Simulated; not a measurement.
# Relaxation around Au on the Mg site in MgF₂

Au on the Mg site in MgF₂, a crystal with space group P4₂/mnm: charge state +1, in a supercell of 72 atoms whose total spin moment was set to 2 μB. The atoms were relaxed with PBEsol.

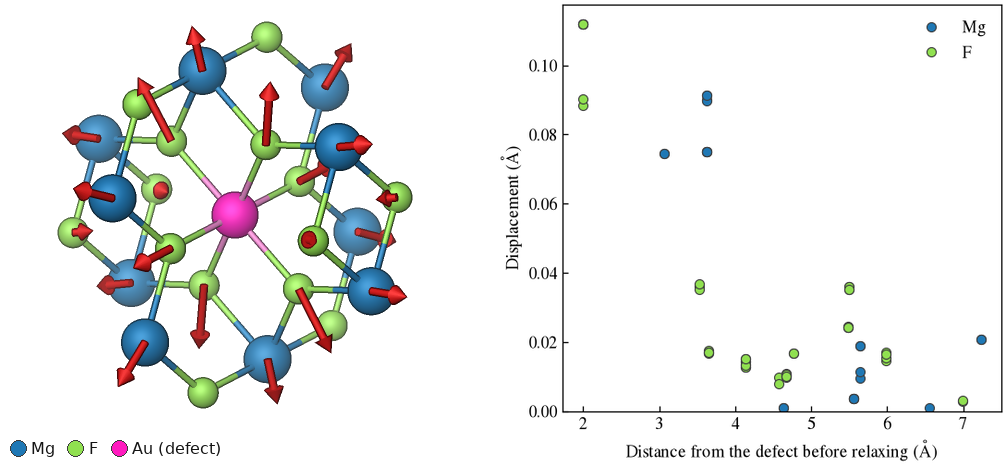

Left: the surroundings of the defect before relaxing, with arrows 13 times as long as the displacements. Right: how far each other atom moves.

The nearest neighbours of the Au atom are six F. Their distance from it grows from 2.00 to 2.10 Å on average. The largest displacement of another atom is 0.11 Å; beyond 4.6 Å, half the shortest distance between a defect and its periodic image, no atom moves by more than 0.04 Å.

Measured cost: 2.2 min on 4 threads of Arm Neoverse V1, shared host (relaxation of atoms, PBEsol, spin-polarised, Mg23AuF48, 72 atoms, charge +1, k-mesh 1×1×1, cutoff 420 eV).
